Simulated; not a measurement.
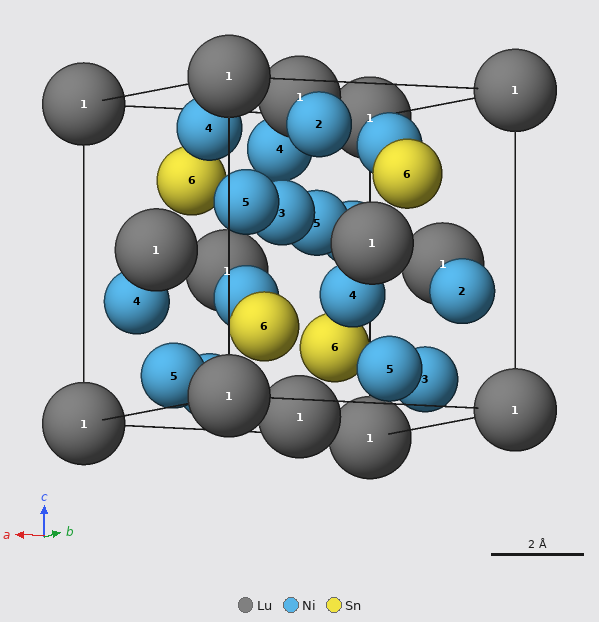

Figure 1. The structure as given in the input (spheres-only view of the cell 4 times as large as that of the calculation, set on its symmetry axes, seen at an oblique angle; atoms are numbered from 1 in the order of the input). An atom can appear more than once, as a periodic image.

Single-point calculation, with input and output: LuNi4Sn (part 1 of 2)

The run: single-point calculation of LuNi4Sn (F-43m, 6 atoms in the cell). Method and program: DFT PBEsol, scalar-relativistic, plane waves, PAW, spin-polarised.

The structure derives from an entry of the Crystallography Open Database. Figures and captions count atoms from 1; the log counts them from 0 in places.

Output:
```
Lu: projections on atomic orbitals take those of the free atom [Kr 4d10] 4f14 5s2 5p6 5d1 6s2, of charge +0.00 (hamiltonian.pseudopotentials.projection_atoms); the dataset's partial waves leave at most 5.1e-5 of an orbital's norm unspanned inside its sphere
Engine: dft, aarch64-unknown-linux-gnu
Pseudopotentials: kind: paw
Pseudopotential: Lu, paw, valence charge 25, recommended cutoff 420 eV (normal), Lu.paw
Pseudopotential: Ni, paw, valence charge 18, recommended cutoff 420 eV (normal), Ni.paw
Pseudopotential: Sn, paw, valence charge 14, recommended cutoff 420 eV (normal), Sn.paw
Functional definition: PBEsol
  exchange = pbesol_x
  correlation = pbesol_c
Crystal: 6 atoms, lattice volume = 85.904 Å³
Basis set: ecut = 420 eV, 1687 PW (Γ), exchange–correlation on 72×72×72 points (8 copies of the dense FFT grid, shifted against one another)
Bands: 69, of which v1, the nominal top of the filled ones, is band 56 counted from 1 (55 counted from 0)
Symmetry: 24 space group operations
Space group: F-43m (ITA 216), of the structure as read, at distance tolerance 4.4e-5 Å
Magnetic group: BNS 216.74 (UNI 1576), of the structure as read, at distance tolerance 4.4e-5 Å
k-points: 8 of 64 (time reversal used)
Non-local potential: Lu, projectors of the file, l = 0: 3, l = 1: 2, l = 2: 2, l = 3: 3
Non-local potential: Ni, projectors of the file, l = 0: 3, l = 1: 2, l = 2: 3, l = 3: 1
Non-local potential: Sn, projectors of the file, l = 0: 2, l = 1: 2, l = 2: 2, l = 3: 2
PAW form: soft (Blöchl's): semilocal exchange-correlation on the pseudo side does not see the compensation charge
PAW frozen core: Lu, regenerated for the run's functional, and the local potential with it (the file was generated under x = pbe(κ = 0.804, μ = 0.2195149727645171), c = pbe(β = 0.06672455060314922))
PAW frozen core: Ni, regenerated for the run's functional, and the local potential with it (the file was generated under x = pbe(κ = 0.804, μ = 0.2195149727645171), c = pbe(β = 0.06672455060314922))
PAW frozen core: Sn, regenerated for the run's functional, and the local potential with it (the file was generated under x = pbe(κ = 0.804, μ = 0.2195149727645171), c = pbe(β = 0.06672455060314922))
PAW one-centre angular grid: Lu, 590 points (default); XC on 64 Gauss nodes
PAW one-centre angular grid: Ni, 590 points (default); XC on 64 Gauss nodes
PAW one-centre angular grid: Sn, 590 points (default); XC on 64 Gauss nodes
Initial density: superposition of atomic densities (chi_scale 0.1, normalization cell, long waves kept (reshape's long-wave potential 0.00 eV rms))
Starting moments: Σ|m| = 3.2 μB on 4 of 6 sites
Initial wavefunctions: pseudopotential atomic-orbital guess
Functional: x = pbesol(κ = 0.804, μ = 0.12345679012345678), c = pbesol(β = 0.046)
SCF iter   1: F=—  HF=-43784.556374 eV  |F-HF|=—  |Δ(HF+E_count)|=         —  Δρ=5.68e-2 (↑5.68e-2 ↓3.25e-2)  dr2=3.54e0  dr2_m=1.06e0  M=1.428 μB ∫|m|=1.578 μB  β_m=0.30  ethr=3.10e-3  ⟨swp⟩=5.8  Hψ=4747  notcnv=0  defer=6
preconditioner: auto → Kerker (q_TF=auto, 2.847 Å⁻¹)  [metal: Δε(μ)=0.015 eV  Ē_g=12.026 eV  σ=0.100 eV  W_gap=0.08  n_scr=26 (ndim 8)  ℏωp=35.2 eV  f_vac=0.000  D(μ)=4.66/eV (n_scr^D=58)]
spin=Collinear: Kerker preconditioning applied to the charge; magnetization (m = ρ↑ − ρ↓) channel mixes plain (no charge-response kernel on spin).
SCF iter   2: F=—  HF=-43784.163177 eV  |F-HF|=—  |Δ(HF+E_count)|=   3.93e-1  Δρ=4.80e-2 (↑2.52e-2 ↓4.80e-2)  dr2=2.67e0  dr2_m=8.46e-1  M=1.238 μB ∫|m|=1.314 μB  β_m=0.30  ethr=3.10e-3  ⟨swp⟩=3.1  Hψ=1680  notcnv=0  defer=107
SCF iter   3: F=—  HF=-43783.985794 eV  |F-HF|=—  |Δ(HF+E_count)|=   1.77e-1  Δρ=2.97e-2 (↑2.93e-2 ↓2.97e-2)  dr2=1.42e0  dr2_m=5.46e-1  M=1.093 μB ∫|m|=1.199 μB  β_m=0.30  ethr=2.41e-3  ⟨swp⟩=2.2  Hψ=1887  notcnv=0  defer=106
SCF iter   4: F=—  HF=-43783.580014 eV  |F-HF|=—  |Δ(HF+E_count)|=   4.06e-1  Δρ=2.25e-2 (↑2.01e-2 ↓2.25e-2)  dr2=9.30e-2  dr2_m=3.28e-1  M=1.054 μB ∫|m|=1.134 μB  β_m=0.30  ethr=1.28e-3  ⟨swp⟩=4.1  Hψ=2045  notcnv=0  defer=106
SCF iter   5: F=—  HF=-43783.558214 eV  |F-HF|=—  |Δ(HF+E_count)|=   2.18e-2  Δρ=1.79e-2 (↑1.72e-2 ↓1.79e-2)  dr2=3.55e-2  dr2_m=2.37e-1  M=0.939 μB ∫|m|=1.026 μB  β_m=0.30  ethr=8.38e-5  ⟨swp⟩=2.2  Hψ=2188  notcnv=0  defer=106
SCF iter   6: F=—  HF=-43783.566040 eV  |F-HF|=—  |Δ(HF+E_count)|=   7.83e-3  Δρ=1.65e-2 (↑1.65e-2 ↓1.18e-2)  dr2=1.75e-2  dr2_m=1.55e-1  M=0.875 μB ∫|m|=0.961 μB  β_m=0.30  ethr=3.20e-5  ⟨swp⟩=2.4  Hψ=1936  notcnv=0  defer=106
SCF iter   7: F=—  HF=-43783.581466 eV  |F-HF|=—  |Δ(HF+E_count)|=   1.54e-2  Δρ=1.39e-2 (↑1.39e-2 ↓1.01e-2)  dr2=1.24e-2  dr2_m=1.13e-1  M=0.798 μB ∫|m|=0.884 μB  β_m=0.30  ethr=1.58e-5  ⟨swp⟩=2.1  Hψ=1674  notcnv=0  defer=106
SCF iter   8: F=—  HF=-43783.585446 eV  |F-HF|=—  |Δ(HF+E_count)|=   3.98e-3  Δρ=1.08e-2 (↑1.08e-2 ↓1.02e-2)  dr2=5.68e-4  dr2_m=8.70e-2  M=0.722 μB ∫|m|=0.808 μB  β_m=0.30  ethr=1.12e-5  ⟨swp⟩=2.3  Hψ=1510  notcnv=0  defer=106
SCF iter   9: F=—  HF=-43783.591016 eV  |F-HF|=—  |Δ(HF+E_count)|=   5.57e-3  Δρ=9.22e-3 (↑9.21e-3 ↓9.22e-3)  dr2=1.17e-4  dr2_m=6.68e-2  M=0.656 μB ∫|m|=0.742 μB  β_m=0.30  ethr=5.12e-7  ⟨swp⟩=2.4  Hψ=2182  notcnv=0  defer=106
Mixer restart at iter 9: flushing history
spin-set hold released at iteration 9 (site moments contracting): the magnetisation degrees of freedom join the quasi-Newton model from the next iteration; the mixer history was flushed
SCF iter  10: F=—  HF=-43783.595052 eV  |F-HF|=—  |Δ(HF+E_count)|=   4.04e-3  Δρ=8.11e-3 (↑8.08e-3 ↓8.11e-3)  dr2=8.28e-5  dr2_m=5.15e-2  M=0.600 μB ∫|m|=0.684 μB  β_m=0.30  ethr=1.06e-7  ⟨swp⟩=2.6  Hψ=2077  notcnv=0  defer=106
SCF iter  11: F=—  HF=-43783.604987 eV  |F-HF|=—  |Δ(HF+E_count)|=   9.94e-3  Δρ=4.95e-3 (↑4.95e-3 ↓4.63e-3)  dr2=1.41e-4  dr2_m=1.80e-2  M=0.400 μB ∫|m|=0.473 μB  β_m=0.58  ethr=7.46e-8  ⟨swp⟩=3.7  Hψ=2694  notcnv=0  defer=106
SCF iter  12: F=—  HF=-43783.610889 eV  |F-HF|=—  |Δ(HF+E_count)|=   5.90e-3  Δρ=1.15e-3 (↑1.15e-3 ↓9.87e-4)  dr2=1.12e-4  dr2_m=8.13e-4  M=0.125 μB ∫|m|=0.179 μB  β_m=0.77  ethr=7.46e-8  ⟨swp⟩=3.9  Hψ=2820  notcnv=0  defer=106
SCF iter  13: F=—  HF=-43783.611519 eV  |F-HF|=—  |Δ(HF+E_count)|=   6.30e-4  Δρ=1.03e-3 (↑1.03e-3 ↓3.85e-4)  dr2=5.60e-4  dr2_m=3.28e-4  M=0.080 μB ∫|m|=0.119 μB  β_m=0.89  ethr=7.46e-8  ⟨swp⟩=3.0  Hψ=2224  notcnv=0  defer=106
SCF iter  14: F=—  HF=-43783.612416 eV  |F-HF|=—  |Δ(HF+E_count)|=   8.98e-4  Δρ=1.49e-3 (↑1.49e-3 ↓1.41e-3)  dr2=4.70e-3  dr2_m=9.02e-6  M=-0.001 μB ∫|m|=0.006 μB  β_m=0.62  ethr=7.46e-8  ⟨swp⟩=3.2  Hψ=2471  notcnv=0  defer=106  recentre
SCF iter  15: F=—  HF=-43783.611915 eV  |F-HF|=—  |Δ(HF+E_count)|=   5.01e-4  Δρ=2.10e-4 (↑1.57e-4 ↓2.10e-4)  dr2=2.66e-5  dr2_m=1.08e-5  M=0.008 μB ∫|m|=0.019 μB  β_m=0.75  ethr=7.46e-8  ⟨swp⟩=3.0  Hψ=2670  notcnv=0  defer=106
SCF iter  16: F=—  HF=-43783.611927 eV  |F-HF|=—  |Δ(HF+E_count)|=   1.23e-5  Δρ=2.05e-4 (↑1.00e-4 ↓2.05e-4)  dr2=5.04e-5  dr2_m=4.39e-6  M=0.009 μB ∫|m|=0.015 μB  β_m=0.75  ethr=2.40e-8  ⟨swp⟩=2.9  Hψ=1858  notcnv=0  defer=106
SCF iter  17: F=—  HF=-43783.611930 eV  |F-HF|=—  |Δ(HF+E_count)|=   2.42e-6  Δρ=3.57e-5 (↑2.19e-5 ↓3.57e-5)  dr2=6.27e-7  dr2_m=5.37e-7  M=0.003 μB ∫|m|=0.005 μB  β_m=0.82  ethr=2.40e-8  ⟨swp⟩=2.1  Hψ=1380  notcnv=0  defer=106
SCF iter  18: F=—  HF=-43783.611931 eV  |F-HF|=—  |Δ(HF+E_count)|=   1.08e-6  Δρ=2.48e-5 (↑2.48e-5 ↓1.49e-5)  dr2=8.02e-7  dr2_m=4.03e-8  M=0.001 μB ∫|m|=0.001 μB  β_m=0.91  ethr=5.65e-10  ⟨swp⟩=3.0  Hψ=2296  notcnv=0  defer=106
iter 19 did not close the SCF: its close was put off for a magnetic moment that had not settled (scf_convergence_deferred on its scf_iter line)
SCF iter  19: F=-43783.611931 eV  HF=-43783.611931 eV  |F-HF|=7.70e-8  |Δ(HF+E_count)|=   1.30e-8  Δρ=6.14e-6 (↑3.91e-6 ↓6.14e-6)  dr2=6.13e-8  dr2_m=2.32e-9  M=0.000 μB ∫|m|=0.000 μB  β_m=0.95  ethr=9.01e-11  ⟨swp⟩=12.9  Hψ=7689  notcnv=0
iter 20 did not close the SCF: its close was put off for a magnetic moment that had not settled (scf_convergence_deferred on its scf_iter line)
SCF iter  20: F=-43783.611931 eV  HF=-43783.611931 eV  |F-HF|=1.80e-8  |Δ(HF+E_count)|=   8.56e-9  Δρ=2.92e-6 (↑2.24e-6 ↓2.92e-6)  dr2=1.63e-8  dr2_m=1.41e-10  M=0.000 μB ∫|m|=0.000 μB  β_m=0.83  ethr=5.52e-11  ⟨swp⟩=3.1  Hψ=4124  notcnv=0
SCF iter  21: F=-43783.611931 eV  HF=-43783.611931 eV  |F-HF|=1.59e-9  |Δ(HF+E_count)|=   1.31e-9  Δρ=6.80e-7 (↑6.80e-7 ↓5.95e-7)  dr2=9.05e-10  dr2_m=3.81e-12  M=0.000 μB ∫|m|=0.000 μB  ethr=1.47e-11  ⟨swp⟩=3.0  Hψ=3939  notcnv=0
WARN: the starting moments were not kept: the SCF closed with an absolute magnetisation of 1.5e-5 μB, where they sum to 3.2 μB in size (4 sites). That is at most 0.1 of that sum. Measured as dr2_m measures the in/out step, that magnetisation stands 1.0e-10 eV from none, at or under the dr2_threshold of 1.0e-7 eV: it is no larger than a step whose dr2_m would equal this threshold. The system may hold no moment; this SCF shows only that its start led to no more than that. To try another start: raise the starting moments (crystal.atoms[].spin, magnetization.per_species, magnetization.initial_magnetization, or on a non-collinear deck that types none of these the spinor_matrix: blocks that start its atoms; where the total moment is fixed, keep their sum and leave initial_magnetization as it is; typed ones take the place of any that the run laid by itself, positive ones on a crystal's lanthanoids without a Hubbard term where scf.initial_density.shell_occupations: [] is typed) or, if the notice of its spin-set hold's release reads "site moments contracting" or "site moments show no strong build", lengthen the hold (scf.mixing.spin_hold: { on: { confirm: 4 } }). Each may lead to a state that holds a moment. A second SCF, from the converged charge density, with the starting moments and any scf.initial_density.shell_occupations laid on it anew, would have followed, and was not run: the deck does not ask for one (magnetization.retry_lost_moments is false, the default). To let it run, set magnetization.retry_lost_moments: true and run the deck again, where that key's refused combinations let it; where memory then withholds it, that run's warning says so.
SCF 1 converged in 21 iterations: F = -43783.611931 eV  dr2 = 9.05e-10
  greatest PAW one-centre occupation: 1.001 electrons in one spin orbital (limit 2), on the Ni atom at site 2 (counted from 0), in its partial waves of l = 1
```

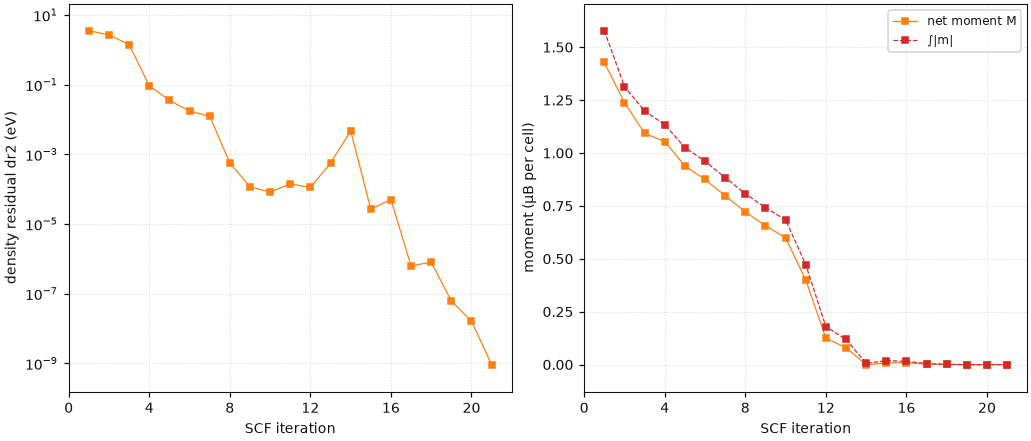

Figure 2. Convergence of the self-consistent field: density residual dr2 and magnetic moment against the SCF iteration. The residual falls unevenly and jumps up by a factor of two or more 2 times on the way down. The net moment goes from 1.4 to 0.0 μB per cell, and ∫|m| falls to zero.

```
SCF converged after 21 iterations
Magnetization: 0.0000 μB (55.5000 up, 55.5000 down)
Absolute magnetization: 0.0000 μB (∫|ρ↑−ρ↓|, with the PAW one-centre terms)
Spin contamination: 0.0000 ħ² per cell (⟨S²⟩ above its minimum at these occupations)
Per-site moments (μB) at R_I (Å): [(-4.5498995881527803e-7, 1.1995938490646203), (2.8225128391552113e-6, 1.0051527825908255), (2.8225128392345165e-6, 1.0051527825908255), (2.822512839031136e-6, 1.0051527825908255), (2.8225128393186845e-6, 1.0051527825908255), (-1.4928915135845008e-7, 1.1961094256605318)]
Free energy (F): -43783.611931 eV
Harris-Foulkes:  -43783.611931 eV  (|F-HF|=1.59e-9)
Internal energy: -43783.577681 eV  (E = F + TS)
E sigma→0 (E₀):  -43783.594806 eV
Entropy (-TS):   -0.034250 eV (-5.708 meV/atom)
Fermi energy:    17.403294 eV
```

Timing: the PBEsol single point behind this (6 atoms in its input) took 5 s of wall time on 8 threads of Arm Neoverse V1, with a peak memory of 0.6 GiB. Command: `dft run input.yaml --threads 8 --pin off --max-ram 14336MiB --backend cpu --events-out ev --progress --plain --runs-dir out`. The host was shared, and the program was a development build.
